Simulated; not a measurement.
# V_Sn (0) in a 72-atom cell of SnO2 (P4_2/mnm), part 2 of 2

One charge state (0) of a vacancy in SnO2 (P4_2/mnm), run in a cell of 72 host atoms with 1 Sn taken out.

Plane-wave PAW DFT, PBEsol; relaxation and single points of a defect supercell.

So far: The starting structure; Relaxation, PBEsol.

## Step 2: Relaxation, PBEsol (continued)

Level of this step: plane-wave PAW DFT, PBEsol; relaxation of all atoms of a defect supercell; PAW set soft_1.

Step by step:

| step | energy less that of the first step (eV) | largest force component (eV/Å) |
| --- | --- | --- |
| 1 | 0.0000 | 2.6155 |
| 2 | -1.5150 | 0.8556 |
| 3 | -1.5773 | 0.4737 |
| 4 | -1.7554 | 0.2525 |
| 5 | -1.5721 | 0.4991 |
| 6 | -1.8025 | 0.0468 |
| 7 | -1.7996 | 0.1224 |
| 8 | -1.8065 | 0.0392 |
| 9 | -1.8074 | 0.0493 |
| 10 | -1.8089 | 0.0526 |
| 11 | -1.8041 | 0.1209 |
| 12 | -1.8112 | 0.0146 |
| 13 | -1.8113 | 0.0150 |

Relaxation steps 5, 7, 11 were tried and not accepted.

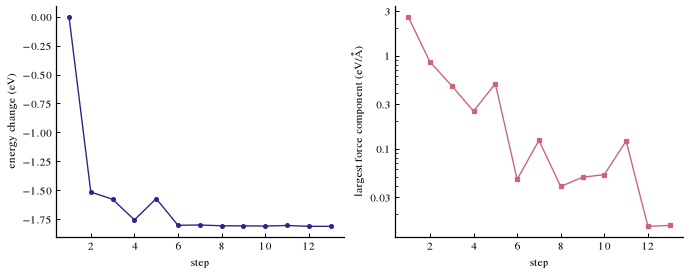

Energy and largest force along the relaxation.

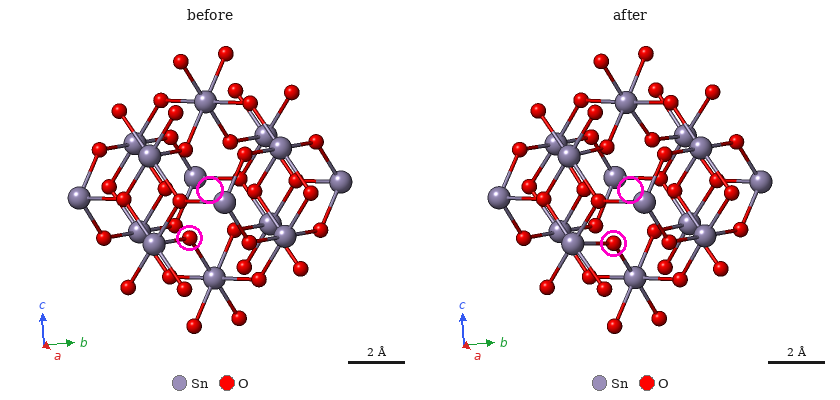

Before and after: the atoms that start within 5 Å of the centre. O47, which moves most, is ringed if it is among them. A ring with no atom in it marks the empty centre.

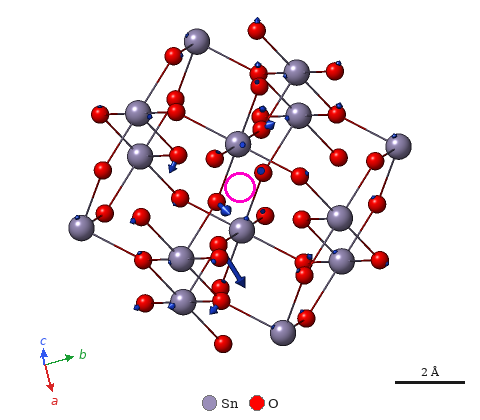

Displacements in the relaxation from the typed sites near the centre, exaggerated, the mean shift taken out; the longest in the cell stands for 0.32 Å. A ring marks the centre wherever it is empty.

The atoms that moved most (Å, from the sites as typed, ahead of the random displacement, the mean shift of all atoms taken out):

| atom | dx | dy | dz | length |
| --- | --- | --- | --- | --- |
| O47 | 0.254 | 0.100 | -0.175 | 0.324 |
| O53 | 0.142 | 0.044 | 0.108 | 0.183 |
| O34 | 0.010 | 0.066 | 0.070 | 0.097 |
| O18 | 0.068 | -0.061 | -0.022 | 0.094 |
| O54 | 0.052 | -0.068 | 0.005 | 0.086 |
| Sn43 | 0.013 | -0.054 | 0.020 | 0.059 |
| O28 | -0.033 | -0.005 | -0.046 | 0.057 |
| O27 | -0.046 | 0.024 | -0.013 | 0.053 |

The largest force component ends at 0.0150 eV/Å, within the tolerance of 0.02 eV/Å. The energy fell by 1.81 eV, counted from the randomly displaced start.

The atoms nearest to the centre after the run:

| atom | distance (Å) |
| --- | --- |
| O68 | 2.059 |
| O18 | 2.067 |
| O28 | 2.117 |
| O34 | 2.148 |
| O53 | 2.202 |
| O47 | 2.289 |
| Sn56 | 3.178 |
| Sn62 | 3.198 |

## Step 3: Levels and charges at this geometry

The relaxed structure is kept and the sampling changed to a 2×2×2 shifted mesh. This run also reports how far each state near the gap is spread, and the spin density at the nuclei.

The sampling is now a 2×2×2 shifted mesh.

Contents of q0_M2.point/input.yaml:

```yaml
crystal:
  checkpoint: "../q0_M2.relax.run"
  host: checkpoint
basis:
  ecutwfc: 420
  xc_grid: 2
hamiltonian:
  xc: pbesol
  pseudopotentials: { kind: paw, paw: { folder: soft_1 }, xc_functional: pbe }
kpoints:
  mp_grid: { grid: [2, 2, 2], shift: [0.5, 0.5, 0.5] }
magnetization:
  spin_polarized: true
  initial_magnetization: 2
  spin_locking: { lock_magnetization: hard }
scf:
  occupations: { method: fermi_dirac, width: 0.01 }
  max_iter: 80
output:
  forces: true
  eigenvalues: true
  charged_corrections:
    epsilon: [4.6, 4.6, 4.91]
    static_epsilon: [13.48, 13.48, 10.41]
    defect_position: [0.5, 0.5, 0.666667]
  eigenstates: { localisation: true }
  populations: true
  efg: {}
  band_densities: [{ bands: [v1, v1] }, { bands: [c1, c1] }]
  write_density: true
  write_potential: true
  volumetric_format: npy
checkpoint:
  read: "../q0_M2.relax.run"
  write: "../q0_M2.point.run"
  compress: false
  write_wavefunctions: false
  write_every: 100000
```

Run with:

```sh
$ dft run input.yaml --threads 4 --pin off --max-ram 15073MiB --backend cpu --events-out ev --progress --plain --runs-dir out
```

Numbers of over 12 decimals in the logs are rounded to 6 here.

Log:

```text
[...]
crystal.checkpoint: the structure is that of <dir>, a `relax` run, at its step 13: its result, under pbesol at a charge of 0 e; 71 atoms read, 0 with a starting moment; crystal.structure_sha256 for this input is
Sn: output.efg is read without spin–orbit coupling, which moves field gradients at and beside such atoms by some per cent and up to a factor of two; PAW files take it under magnetization.noncollinear and magnetization.spin_orbit
[...]
Crystal: 71 atoms, lattice volume = 876.309 Å³
Basis set: ecut = 420 eV, 17113 PW (Γ), exchange–correlation on 128×128×144 points (8 copies of the dense FFT grid, shifted against one another)
Bands: 377, of which v1, the nominal top of the filled ones, is band 305 counted from 1 (304 counted from 0)
Symmetry: 1 space group operations
[...]
k-points: 4 of 8 (time reversal used)
[...]
Stability of the state it starts from, as read at its close in the collinear treatment: not read negative (Ritz values of 1 − χ₀K, real part plus size of imaginary part, from 0.48 to 0.53, by its mixing steps under no symmetry); [...]
Starting moments: Σ|m| = 2 μB on 71 of 71 sites; this step starts from the density that it was given
[...]
iter 1 solved again at ethr=3.87e-6 eV; its pass at ethr=3.10e-3 eV (dr2=2.36e-2 eV) is discarded
[...]
SCF iter  24: F=-163756.104066 eV  HF=-163756.104066 eV  |F-HF|=5.82e-10  |Δ(HF+E_count)|=   1.17e-8  Δρ=7.17e-7 (↑4.59e-7 ↓7.17e-7)  dr2=3.22e-9  dr2_m=1.75e-9  M=2.000 μB ∫|m|=3.755 μB  ethr=5.88e-12  ⟨swp⟩=7.0  Hψ=16831  notcnv=0
SCF 1 converged in 24 iterations: F = -163756.104066 eV  dr2 = 3.22e-9
[...]
SCF converged after 24 iterations
[...]
Magnetization: 2.0000 μB (306.0000 up, 304.0000 down)
Absolute magnetization: 3.7723 μB (∫|ρ↑−ρ↓|, with the PAW one-centre terms)
[...]
Per-site moments (μB) at R_I (Å): [(-0.000130844, 0.851769), (-2.1467712489785723e-6, 0.850900), (0.00257213, 0.852089), [... 68 left out ...]
Free energy (F): -163756.104066 eV
[...]
Internal energy: -163756.103807 eV  (E = F + TS)
E sigma→0 (E₀):  -163756.103937 eV
Entropy (-TS):   -0.000259 eV (-0.004 meV/atom)
Fermi energy:    8.450339 (↑ 8.449562, ↓ 8.450346) eV
[...]
--- Forces (eV/Å), atoms counted from 1 ---
  atom   1  Sn     0.00007310     0.00379912    -0.00115433
  atom   2  Sn     0.01422253    -0.00363797     0.04072285
  [... 15 atoms left out ...]
  atom  18  O     -0.04920784    -0.01609141     0.03166207
  [... 9 atoms left out ...]
  atom  28  O      0.03382477     0.02063736    -0.01650501
  [... 5 atoms left out ...]
  atom  34  O     -0.03833302     0.00802526    -0.02704733
  [... 1 atom left out ...]
  atom  36  O     -0.00966405    -0.00044484    -0.00252532
  [... 10 atoms left out ...]
  atom  47  O     -0.02322674    -0.01280680     0.01713558
  [... 3 atoms left out ...]
  atom  51  O      0.01028664     0.01321691     0.00609229
  [... 1 atom left out ...]
  atom  53  O      0.04798932    -0.00695657    -0.01893498
  [... 2 atoms left out ...]
  atom  56  Sn    -0.04247431     0.01434974     0.01768549
  [... 5 atoms left out ...]
  atom  62  Sn    -0.01255780    -0.00248650    -0.00447047
  [... 5 atoms left out ...]
  atom  68  O      0.02028002    -0.02419864     0.00246128
  [... 3 atoms left out ...]
  max |Σ_I F_I| component: 1.32e-5 eV/Å
--- PAW observables at the nuclei: V_zz in 10²¹ V/m², potentials from the cell's mean, atoms counted from 1 ---
  [... 34 lines on atoms farther from the defect left out ...]
  atom  18  O  V_zz =    -5.672888   η = 0.3498   by run symmetry: allowed
            electrostatic potential = -625.686999 V   contact ρ = 2151.337350 e/Å³   contact ρ_s (e/Å³): all electrons +0.340233, valence +0.990008
  [... 18 lines on atoms farther from the defect left out ...]
  atom  28  O  V_zz =    -7.678150   η = 0.3823   by run symmetry: allowed
[...]
atom  34  O  V_zz =    +5.676999   η = 0.9252   by run symmetry: allowed
[...]
atom  36  O  V_zz =   -10.460758   η = 0.1823   by run symmetry: allowed
[...]
atom  47  O  V_zz =   -13.107193   η = 0.7255   by run symmetry: allowed
[...]
atom  51  O  V_zz =   -10.290143   η = 0.1090   by run symmetry: allowed
[...]
atom  53  O  V_zz =   -10.760776   η = 0.3787   by run symmetry: allowed
[...]
atom  56  Sn V_zz =    -4.197024   η = 0.9104   by run symmetry: allowed
[...]
atom  62  Sn V_zz =    -4.256914   η = 0.7835   by run symmetry: allowed
[...]
atom  68  O  V_zz =    -8.257234   η = 0.9057   by run symmetry: allowed
[...]
--- Band table (eV; the first three rows and the last of 8) ---
[...]
[... further k-points left out ...]
--- Löwdin populations: 71 sites ---
  site symbol       q [e]    m [muB]
     0     Sn     12.2846    -0.0015
     1     Sn     12.2851    -0.0008
  [... 15 atoms left out ...]
    17      O      6.6038     0.4657
  [... 9 atoms left out ...]
    27      O      6.6328     0.3699
  [... 5 atoms left out ...]
    33      O      6.6479     0.1587
  [... 1 atom left out ...]
    35      O      6.7854     0.0124
  [... 10 atoms left out ...]
    46      O      6.5413     0.6262
  [... 3 atoms left out ...]
    50      O      6.7833     0.0178
  [... 1 atom left out ...]
    52      O      6.5867     0.4867
  [... 2 atoms left out ...]
    55     Sn     12.2728    -0.0160
  [... 5 atoms left out ...]
    61     Sn     12.2744    -0.0216
  [... 5 atoms left out ...]
    67      O      6.5382    -0.5539
  [... 3 atoms left out ...]
  spilling = 0.004870 (of n_electrons = 610.000000)
--- Band densities, each state counted as filled ---
  window                                       electrons  max residual (eV)  cut levels
  bands: [v1, v1]                    1.000000 + 1.000000             1.1e-5           0
  bands: [c1, c1]                    1.000000 + 1.000000             1.6e-5           0
```

The job ended after 6.4 min (4 threads of Arm Neoverse V2, shared host; peak memory 6.2 GiB).

Under PBEsol at a 2×2×2 shifted mesh the largest force component on this structure is 0.05 eV/Å.

From eigenstates.tsv, first k-point; energies on the run's zero. The participation number counts the atoms that a state is spread over, of 71; bands count from 0.

| spin | band | energy (eV) | occupation | participation | largest share on | share |
| --- | --- | --- | --- | --- | --- | --- |
| down | 298 | 8.097 | 1.00 | 25.2 | O18 | 0.12 |
| down | 299 | 8.165 | 1.00 | 19.6 | O34 | 0.15 |
| down | 300 | 8.235 | 1.00 | 14.8 | O28 | 0.13 |
| down | 301 | 8.299 | 1.00 | 11.3 | O28 | 0.19 |
| down | 302 | 8.336 | 1.00 | 9.4 | O34 | 0.23 |
| down | 303 | 8.382 | 1.00 | 15.5 | O28 | 0.15 |
| down | 304 | 8.522 | 0.00 | 9.4 | O28 | 0.18 |
| down | 305 | 8.618 | 0.00 | 7.0 | O53 | 0.24 |
| down | 306 | 8.697 | 0.00 | 7.5 | O47 | 0.25 |
| down | 307 | 10.814 | 0.00 | 68.7 | O18 | 0.02 |
| down | 308 | 12.182 | 0.00 | 48.5 | Sn44 | 0.04 |
| up | 300 | 8.003 | 1.00 | 31.5 | O41 | 0.07 |
| up | 301 | 8.027 | 1.00 | 31.2 | O36 | 0.09 |
| up | 302 | 8.072 | 1.00 | 21.9 | O34 | 0.14 |
| up | 303 | 8.164 | 1.00 | 12.8 | O28 | 0.19 |
| up | 304 | 8.253 | 1.00 | 7.9 | O68 | 0.24 |
| up | 305 | 8.322 | 1.00 | 21.9 | O68 | 0.17 |
| up | 306 | 8.569 | 0.00 | 4.1 | O68 | 0.47 |
| up | 307 | 10.780 | 0.00 | 68.6 | Sn37 | 0.02 |
| up | 308 | 12.155 | 0.00 | 48.7 | Sn26 | 0.04 |
| up | 309 | 12.319 | 0.00 | 52.3 | Sn14 | 0.04 |
| up | 310 | 12.456 | 0.00 | 57.7 | Sn7 | 0.04 |

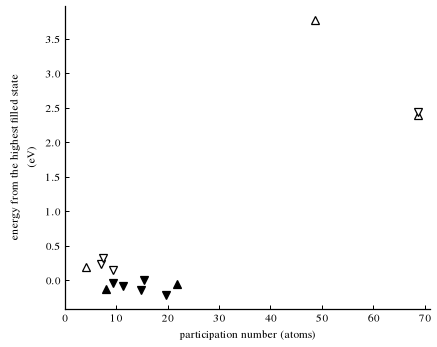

States next to the filling edge at the first k-point: energy against spread. Filled marks are occupied, open marks empty; triangles up and down are the spins.

Under PBEsol at the first k-point of a 2×2×2 shifted mesh, the highest filled state is spin down, spread over 15 of 71 atoms, and the lowest empty one, 0.14 eV above it, is spin down, spread over 9 of 71 atoms.

Löwdin populations of the atoms near the centre, and their excess over far atoms of the same element, which can also hold differences between inequivalent host sites (the log counts sites from 0):

| atom | distance from the centre (Å) | electrons | excess |
| --- | --- | --- | --- |
| O68 | 2.06 | 6.538 | -0.248 |
| O18 | 2.07 | 6.604 | -0.183 |
| O28 | 2.12 | 6.633 | -0.154 |
| O34 | 2.15 | 6.648 | -0.139 |
| O53 | 2.20 | 6.587 | -0.200 |
| O47 | 2.29 | 6.541 | -0.245 |
| Sn56 | 3.18 | 12.273 | -0.010 |
| Sn62 | 3.20 | 12.274 | -0.009 |

The largest moments in the atoms' spheres: O47 0.53, O68 -0.47, O53 0.41, O18 0.41, O28 0.31, O48 0.14 μB.

Contact couplings A = (2/3) μ0 ge μB gN μN ρs / (2S h), for each element's most abundant magnetic isotope:

| atom | isotope | distance from the centre (Å) | contact spin density (e/Å³) | A (MHz) |
| --- | --- | --- | --- | --- |
| Sn62 | 119Sn | 3.20 | -1.47 | 182.5 |
| Sn43 | 119Sn | 3.77 | -1.07 | 133.2 |
| Sn56 | 119Sn | 3.18 | -1.06 | 131.1 |
| Sn7 | 119Sn | 3.73 | -1.04 | 128.8 |
| Sn13 | 119Sn | 3.70 | -0.955 | 118.6 |
| Sn61 | 119Sn | 3.71 | 0.942 | -117.0 |
| Sn67 | 119Sn | 3.72 | 0.930 | -115.5 |
| Sn49 | 119Sn | 3.75 | -0.896 | 111.2 |
| Sn25 | 119Sn | 3.71 | -0.687 | 85.3 |
| Sn31 | 119Sn | 3.71 | -0.367 | 45.6 |

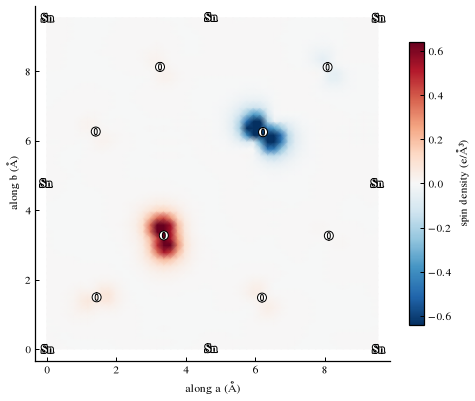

Spin density in the ab plane at fractional z = 0.667, through the centre, with atoms of Sn and O within 0.45 Å of it.

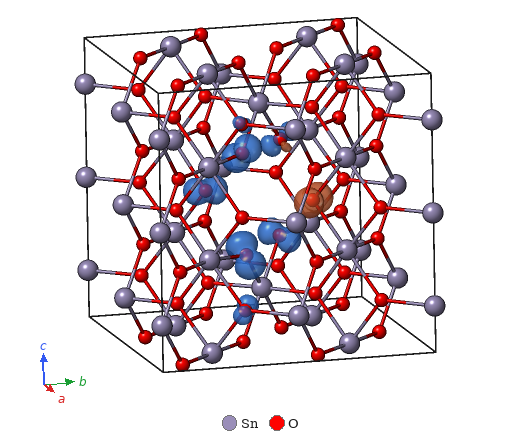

Surfaces of spin density = ±0.12 e/Å³, which hold about 50 % of the integral of its size. The two colours are the two signs.

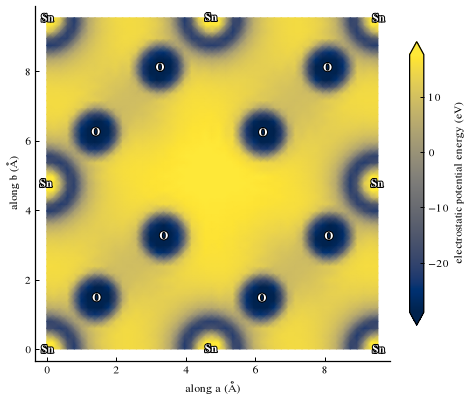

Electrostatic potential energy in the ab plane at fractional z = 0.667, through the centre, with atoms of Sn and O within 0.45 Å of it. With pseudopotentials it is smooth inside the atoms' cores, unlike the true potential.

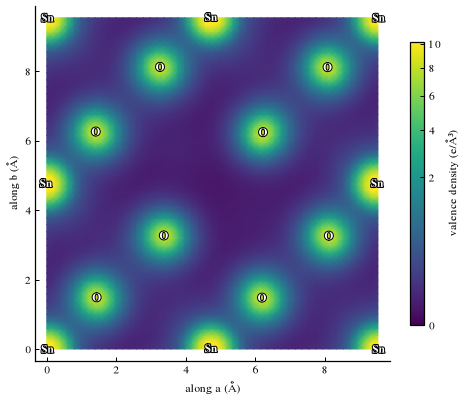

Valence density in the ab plane at fractional z = 0.667, through the centre, with atoms of Sn and O within 0.45 Å of it. It is the smooth field of the valence electrons, not physical close to the nuclei. The colour scale is stretched toward low values.

## Step 4: Outcome

- charge: 0
- total moment: 2.00 μB, locked in the input
- energy gained in the first finished relaxation of this state as set up: 1.81 eV, from the randomly displaced start
- largest displacement from the ideal sites: 0.32 Å
- atoms nearest to the centre: O 2.06, O 2.07, O 2.12, O 2.15, O 2.20, O 2.29 Å
- highest filled state at the first k-point: spin down, spread over 15 of 71 atoms
- lowest empty state at the first k-point: 0.14 eV above it, spin down, spread over 9 of 71 atoms
- largest moment in an atom's sphere: 0.53 μB on O47
- largest contact hyperfine coupling: 182 MHz (119Sn, Sn62)

What this shows: At charge 0 the cell relaxes by 1.81 eV from its start (a figure that depends in part on that start) in its first finished relaxation; after the last one (PBEsol) atoms stand up to 0.32 Å from the ideal sites; at the first k-point the highest filled state is spread over 15 of 71 atoms and the lowest empty one lies 0.14 eV above it. The energy fell by 1.811 eV from the randomly displaced start; against the sites as typed, O47 ends farthest off, by 0.32 Å, once the mean shift is taken out. Limits: PBEsol makes the gap too small and tends to spread out bound carriers; spin–orbit coupling, which can matter with heavy atoms, is left out.

[Logs are printed without paths, hosts, clocks, repeated set-up lines and the standing remarks that a program may print on its own settings, such as how far it seeks lower states.]

[Hosts, paths, dates, database ids (printed as entryN), source tags and the programs' standing remarks are cut or masked in the printed files.]

[A defect's name tells the site on which it was built; relaxed atoms can leave that site.]

[For some hosts the program warned that the k-mesh of the response run may be too coarse for force constants and the static dielectric constant; such warnings are not shown here.]
